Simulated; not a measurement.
# Single-point calculation, with input and output: Ga$_{4}$As$_{4}$O (part 1 of 2)

The run: single-point calculation of Ga$_{4}$As$_{4}$O (slab, 9 atoms in the cell). Method and program: DFT, PBEsol, dispersion d4, plane waves, PAW, spin-polarised.

The structure derives from an entry of the Crystallography Open Database.

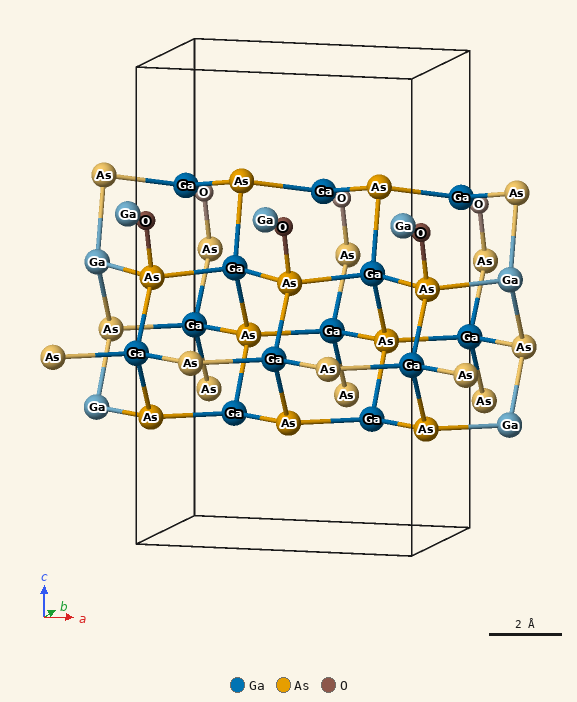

**Figure 1.** The structure (ball-and-stick view of the 2 × 1 repeat of the cell, with the vacuum cut short, seen slightly off an axis; neighbours outside the cell are drawn fainter).

## Input
```yaml
crystal:
  lattice:
    - [4.0010046533, 0.0, 0.0]
    - [0.0, 5.6582750437, 0.0]
    - [0.0, 0.0, 25.0015069799]
  atoms:
    - { symbol: Ga, position: [0.5, 0.5, 0.3399795063] }
    - { symbol: As, position: [0.0, 0.25, 0.3399795063] }
    - { symbol: Ga, position: [0.0, 0.0, 0.4199947761] }
    - { symbol: As, position: [0.5, 0.75, 0.4199947761] }
    - { symbol: Ga, position: [0.5, 0.5111644068, 0.5032044339] }
    - { symbol: As, position: [0.0, 0.2707419009, 0.4967094813] }
    - { symbol: Ga, position: [0.0, -0.1469462135, 0.5815773318] }
    - { symbol: As, position: [0.5, 0.6276707245, 0.5971453949] }
    - { symbol: O, position: [0.0, 0.1637141548, 0.564045499], spin: 2.0 }
basis:
  ecutwfc: 420
kpoints:
  mp_grid: { grid: [7, 5, 1] }
hamiltonian:
  xc: pbesol
  dispersion: d4
scf:
  occupations: { method: fermi_dirac, width: 0.3 }
output:
  forces: true
  eigenvalues: true
magnetization:
  spin_polarized: true
efield:
  axis: 3
  dipole_correction: true
  ramp_width: 0.04
```

Machine: 2 threads of AMD EPYC (Zen 5), 64 GiB of memory available, shared host.

Launch command:
```bash
dft run input.yaml --threads 2 --pin off --max-ram 5120MiB --backend cpu --events-out ev --progress --plain --runs-dir out
```

## What the program printed
```
band count auto-derived: 84 (N_el = 118.0; filled up to band 59; 72 by the electrons, moments and atoms)
Engine: dft, x86_64-unknown-linux-gnu
Pseudopotentials: kind: paw
Pseudopotential: Ga, paw, valence charge 13, recommended cutoff 420 eV (normal), Ga.paw
Pseudopotential: As, paw, valence charge 15, recommended cutoff 420 eV (normal), As.paw
Pseudopotential: O, paw, valence charge 6, recommended cutoff 420 eV (normal), O.paw
Functional definition: PBEsol
  exchange = pbesol_x
  correlation = pbesol_c
Crystal: 9 atoms, lattice volume = 566.004 Å³
Basis set: ecut = 420 eV, 11137 PW (Γ), exchange–correlation on 54×80×360 points (8 copies of the dense FFT grid, shifted against one another)
Bands: 84, of which v1, the nominal top of the filled ones, is band 59 counted from 1 (58 counted from 0)
Symmetry: 2 space group operations
k-points: 12 of 35 (time reversal used)
Non-local potential: Ga, projectors of the file, l = 0: 2, l = 1: 2, l = 2: 3, l = 3: 1
Non-local potential: As, projectors of the file, l = 0: 2, l = 1: 2, l = 2: 3, l = 3: 1
Non-local potential: O, projectors of the file, l = 0: 2, l = 1: 2, l = 2: 1
PAW form: soft (Blöchl's): semilocal exchange-correlation on the pseudo side does not see the compensation charge
PAW frozen core: Ga, regenerated for the run's functional, and the local potential with it (the file was generated under x = pbe(κ = 0.804, μ = 0.2195149727645171), c = pbe(β = 0.06672455060314922))
PAW frozen core: As, regenerated for the run's functional, and the local potential with it (the file was generated under x = pbe(κ = 0.804, μ = 0.2195149727645171), c = pbe(β = 0.06672455060314922))
PAW frozen core: O, regenerated for the run's functional, and the local potential with it (the file was generated under x = pbe(κ = 0.804, μ = 0.2195149727645171), c = pbe(β = 0.06672455060314922))
PAW one-centre angular grid: Ga, 590 points (default); XC on 64 Gauss nodes
PAW one-centre angular grid: As, 590 points (default); XC on 64 Gauss nodes
PAW one-centre angular grid: O, 110 points (default); XC on 64 Gauss nodes
Initial density: superposition of atomic densities (neutral atoms: chi_scale 0, normalization atom)
Starting moments: Σ|m| = 2 μB on 1 of 9 sites
Initial wavefunctions: pseudopotential atomic-orbital guess
Functional: x = pbesol(κ = 0.804, μ = 0.12345679012345678), c = pbesol(β = 0.046)
SCF iter   1: F=—  HF=-34787.290267 eV  |F-HF|=—  |Δ(HF+E_count)|=         —  Δρ=3.75e-2 (↑1.46e-2 ↓3.75e-2)  dr2=9.34e0  dr2_m=2.56e0  M=0.034 μB ∫|m|=0.475 μB  β_m=0.30  ethr=3.10e-3  p=0.000 e·Å  D=9.63e-7 V/Å  ΔV_dip=-0.00 eV  dr2_dipole=2.22e-1  V_vac-E_F(+/−)=5.93/5.93 eV  ⟨swp⟩=7.8  Hψ=9142  notcnv=0
efield: sawtooth ramp at fractional position 0.9486 (placed from the atoms, in the widest stretch of the axis that holds none; the zero of the levels goes with the place), width 0.0400; the density the first Hamiltonian is built on has a dipole p = 0.000 e·Å; the dipole correction subtracts the counter field D = 9.63e-7 V/Å, which shifts the + side's vacuum level by -0.00 eV against the − side's; the planar-averaged density in the ramp window peaks in size at 1.6e-6 e/Å³
preconditioner: auto → Resta (q_TF=auto, 2.101 Å⁻¹)  ε∞=1.8  [insulator: Δε(μ)=0.720 eV  Ē_g=15.653 eV  σ=0.300 eV  W_gap=0.51  n_scr=96 (ndim 8)  ℏωp=13.7 eV  f_vac=0.614  D(μ)=1.02/eV (n_scr^D=4)  ε∞_Penn≈1.8  vacuum switching on, ρ_ref=1.8e-2 e/Å³]
spin=Collinear: Resta preconditioning applied to the charge; magnetization (m = ρ↑ − ρ↓) channel mixes plain (no charge-response kernel on spin).
SCF iter   2: F=—  HF=-34786.166038 eV  |F-HF|=—  |Δ(HF+E_count)|=    1.12e0  Δρ=1.84e-2 (↑1.84e-2 ↓1.52e-2)  dr2=5.60e0  dr2_m=1.13e0  M=0.214 μB ∫|m|=0.503 μB  β_m=0.30  ethr=3.10e-3  p=-0.205 e·Å  D=-6.56e-2 V/Å  ΔV_dip=1.64 eV  dr2_dipole=1.95e0  V_vac-E_F(+/−)=6.33/4.68 eV  ⟨swp⟩=3.1  Hψ=4091  notcnv=0  defer=6  κ⁻¹=1.0e0(r=1)
preconditioner: auto → LDOS  [metal: Δε(μ)=0.092 eV  Ē_g=15.715 eV  σ=0.300 eV  W_gap=0.08  n_scr=96 (ndim 8)  ℏωp=13.8 eV  f_vac=0.618  D(μ)=2.71/eV (n_scr^D=6)]
spin=Collinear: LDOS preconditioning applied to the charge; magnetization (m = ρ↑ − ρ↓) channel mixes plain (no charge-response kernel on spin).
SCF iter   3: F=—  HF=-34786.201807 eV  |F-HF|=—  |Δ(HF+E_count)|=   3.58e-2  Δρ=1.75e-2 (↑1.05e-2 ↓1.75e-2)  dr2=1.60e0  dr2_m=7.81e-1  M=0.046 μB ∫|m|=0.341 μB  β_m=0.30  ethr=3.10e-3  p=-0.042 e·Å  D=-1.35e-2 V/Å  ΔV_dip=0.34 eV  dr2_dipole=5.23e-4  V_vac-E_F(+/−)=5.55/5.22 eV  ⟨swp⟩=2.8  Hψ=2960  notcnv=0  defer=2  κ⁻¹=2.6e-2(r=2)
SCF iter   4: F=—  HF=-34786.012271 eV  |F-HF|=—  |Δ(HF+E_count)|=   1.90e-1  Δρ=1.11e-2 (↑1.11e-2 ↓7.30e-3)  dr2=2.77e-1  dr2_m=4.08e-1  M=0.076 μB ∫|m|=0.300 μB  β_m=0.30  ethr=1.36e-3  p=-0.022 e·Å  D=-7.06e-3 V/Å  ΔV_dip=0.18 eV  dr2_dipole=6.44e-2  V_vac-E_F(+/−)=4.87/4.69 eV  ⟨swp⟩=2.6  Hψ=3992  notcnv=0  defer=2  κ⁻¹=1.6e-3(r=3)
SCF iter   5: F=—  HF=-34786.073130 eV  |F-HF|=—  |Δ(HF+E_count)|=   6.09e-2  Δρ=7.79e-3 (↑6.34e-3 ↓7.79e-3)  dr2=8.45e-2  dr2_m=2.55e-1  M=0.036 μB ∫|m|=0.234 μB  β_m=0.30  ethr=2.35e-4  p=0.031 e·Å  D=9.98e-3 V/Å  ΔV_dip=-0.25 eV  dr2_dipole=2.18e-2  V_vac-E_F(+/−)=4.51/4.76 eV  ⟨swp⟩=2.0  Hψ=2758  notcnv=0  κ⁻¹=3.8e-4(r=4)
SCF iter   6: F=—  HF=-34786.114906 eV  |F-HF|=—  |Δ(HF+E_count)|=   4.18e-2  Δρ=5.47e-3 (↑5.24e-3 ↓5.47e-3)  dr2=5.59e-3  dr2_m=1.48e-1  M=0.032 μB ∫|m|=0.190 μB  β_m=0.30  ethr=7.16e-5  p=0.018 e·Å  D=5.74e-3 V/Å  ΔV_dip=-0.14 eV  dr2_dipole=1.79e-3  V_vac-E_F(+/−)=4.51/4.65 eV  ⟨swp⟩=1.5  Hψ=2350  notcnv=0  κ⁻¹=7.3e-5(r=5)
SCF iter   7: F=—  HF=-34786.142937 eV  |F-HF|=—  |Δ(HF+E_count)|=   2.80e-2  Δρ=4.15e-3 (↑4.15e-3 ↓4.14e-3)  dr2=4.05e-4  dr2_m=8.90e-2  M=0.026 μB ∫|m|=0.153 μB  β_m=0.30  ethr=4.73e-6  p=0.011 e·Å  D=3.60e-3 V/Å  ΔV_dip=-0.09 eV  dr2_dipole=7.41e-6  V_vac-E_F(+/−)=4.53/4.62 eV  ⟨swp⟩=2.0  Hψ=3012  notcnv=0  κ⁻¹=7.4e-6(r=6)
SCF iter   8: F=—  HF=-34786.159700 eV  |F-HF|=—  |Δ(HF+E_count)|=   1.68e-2  Δρ=3.24e-3 (↑3.21e-3 ↓3.24e-3)  dr2=6.24e-5  dr2_m=5.40e-2  M=0.020 μB ∫|m|=0.123 μB  β_m=0.33  ethr=3.43e-7  p=0.010 e·Å  D=3.29e-3 V/Å  ΔV_dip=-0.08 eV  dr2_dipole=6.15e-6  V_vac-E_F(+/−)=4.53/4.61 eV  ⟨swp⟩=3.0  Hψ=3190  notcnv=0
Mixer restart at iter 8: flushing history
spin-set hold released at iteration 8 (site moments contracting): the magnetisation degrees of freedom join the quasi-Newton model from the next iteration; the mixer history was flushed
SCF iter   9: F=—  HF=-34786.170324 eV  |F-HF|=—  |Δ(HF+E_count)|=   1.06e-2  Δρ=2.46e-3 (↑2.42e-3 ↓2.46e-3)  dr2=5.66e-5  dr2_m=3.08e-2  M=0.015 μB ∫|m|=0.097 μB  β_m=0.65  ethr=5.28e-8  p=0.010 e·Å  D=3.19e-3 V/Å  ΔV_dip=-0.08 eV  dr2_dipole=1.09e-5  V_vac-E_F(+/−)=4.53/4.61 eV  ⟨swp⟩=3.0  Hψ=4072  notcnv=0
density mixer auto → msr1: a metal under ldos (density of states about μ 0.33 of a free-electron gas's, 96 screened modes)
SCF iter  10: F=—  HF=-34786.185063 eV  |F-HF|=—  |Δ(HF+E_count)|=   1.47e-2  Δρ=1.36e-4 (↑1.36e-4 ↓9.89e-5)  dr2=4.80e-5  dr2_m=6.37e-5  M=0.000 μB ∫|m|=0.009 μB  β_m=0.82  ethr=4.80e-8  p=0.009 e·Å  D=2.78e-3 V/Å  ΔV_dip=-0.07 eV  dr2_dipole=4.50e-7  V_vac-E_F(+/−)=4.53/4.60 eV  ⟨swp⟩=4.0  Hψ=5241  notcnv=0
SCF iter  11: F=—  HF=-34786.185236 eV  |F-HF|=—  |Δ(HF+E_count)|=   1.72e-4  Δρ=6.95e-5 (↑2.97e-5 ↓6.95e-5)  dr2=3.69e-5  dr2_m=6.27e-6  M=0.000 μB ∫|m|=0.003 μB  β_m=0.82  ethr=4.07e-8  p=0.008 e·Å  D=2.71e-3 V/Å  ΔV_dip=-0.07 eV  dr2_dipole=5.11e-7  V_vac-E_F(+/−)=4.53/4.60 eV  ⟨swp⟩=2.5  Hψ=3156  notcnv=0
SCF iter  12: F=—  HF=-34786.185242 eV  |F-HF|=—  |Δ(HF+E_count)|=   6.29e-6  Δρ=2.27e-5 (↑2.27e-5 ↓1.17e-5)  dr2=5.09e-6  dr2_m=6.47e-7  M=0.000 μB ∫|m|=0.001 μB  β_m=0.77  ethr=3.12e-8  p=0.009 e·Å  D=2.72e-3 V/Å  ΔV_dip=-0.07 eV  dr2_dipole=2.59e-8  V_vac-E_F(+/−)=4.53/4.60 eV  ⟨swp⟩=2.0  Hψ=2953  notcnv=0
SCF iter  13: F=—  HF=-34786.185242 eV  |F-HF|=—  |Δ(HF+E_count)|=   1.02e-7  Δρ=5.77e-6 (↑5.77e-6 ↓3.25e-6)  dr2=3.57e-7  dr2_m=3.78e-8  M=-0.000 μB ∫|m|=0.000 μB  β_m=0.66  ethr=4.31e-9  p=0.008 e·Å  D=2.71e-3 V/Å  ΔV_dip=-0.07 eV  dr2_dipole=1.72e-10  V_vac-E_F(+/−)=4.53/4.60 eV  ⟨swp⟩=2.0  Hψ=2944  notcnv=0
SCF iter  14: F=—  HF=-34786.185242 eV  |F-HF|=—  |Δ(HF+E_count)|=   1.71e-8  Δρ=1.03e-6 (↑9.67e-7 ↓1.03e-6)  dr2=7.47e-9  dr2_m=4.26e-9  M=-0.000 μB ∫|m|=0.000 μB  β_m=0.68  ethr=8.47e-11  p=0.008 e·Å  D=2.70e-3 V/Å  ΔV_dip=-0.07 eV  dr2_dipole=5.07e-10  V_vac-E_F(+/−)=4.53/4.60 eV  ⟨swp⟩=10.5  Hψ=9331  notcnv=0
SCF iter  15: F=—  HF=-34786.185242 eV  |F-HF|=—  |Δ(HF+E_count)|=   1.31e-8  Δρ=3.71e-7 (↑3.71e-7 ↓3.36e-7)  dr2=2.66e-9  dr2_m=4.82e-10  M=-0.000 μB ∫|m|=0.000 μB  β_m=0.68  ethr=6.33e-12  p=0.008 e·Å  D=2.70e-3 V/Å  ΔV_dip=-0.07 eV  dr2_dipole=5.71e-10  V_vac-E_F(+/−)=4.53/4.60 eV  ⟨swp⟩=6.1  Hψ=6363  notcnv=0
SCF iter  16: F=-34786.185242 eV  HF=-34786.185242 eV  |F-HF|=1.46e-10  |Δ(HF+E_count)|=   1.82e-9  Δρ=9.84e-8 (↑9.05e-8 ↓9.84e-8)  dr2=2.87e-10  dr2_m=2.75e-11  M=-0.000 μB ∫|m|=0.000 μB  ethr=2.25e-12  p=0.008 e·Å  D=2.70e-3 V/Å  ΔV_dip=-0.07 eV  dr2_dipole=5.05e-11  V_vac-E_F(+/−)=4.53/4.60 eV  ⟨swp⟩=4.5  Hψ=5062  notcnv=0
SCF 1 converged in 16 iterations: F = -34786.185242 eV  dr2 = 2.87e-10
  greatest PAW one-centre occupation: 0.999 electrons in one spin orbital (limit 2), on the As atom at site 5 (counted from 0), in its partial waves of l = 2
```

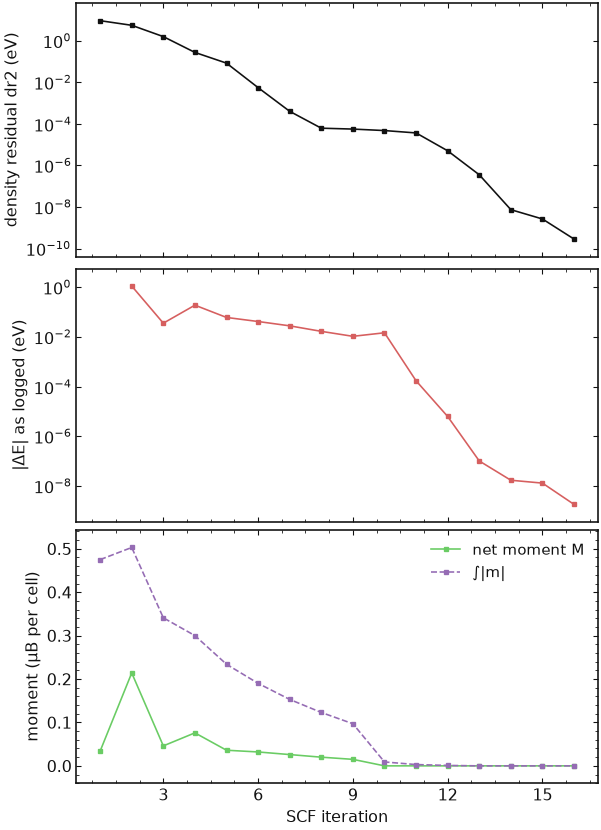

**Figure 2.** Convergence of the self-consistent field: density residual dr2, size of the energy change and magnetic moment against the SCF iteration. The residual falls at every step. The net moment starts and ends at 0.0 μB per cell, and ∫|m| falls to zero.

The run behind this (9 atoms in its input) took 34 s of wall time on 2 threads of AMD EPYC 9R45 (Zen 5). The machine was shared, so the time is rough. The program was a development build.
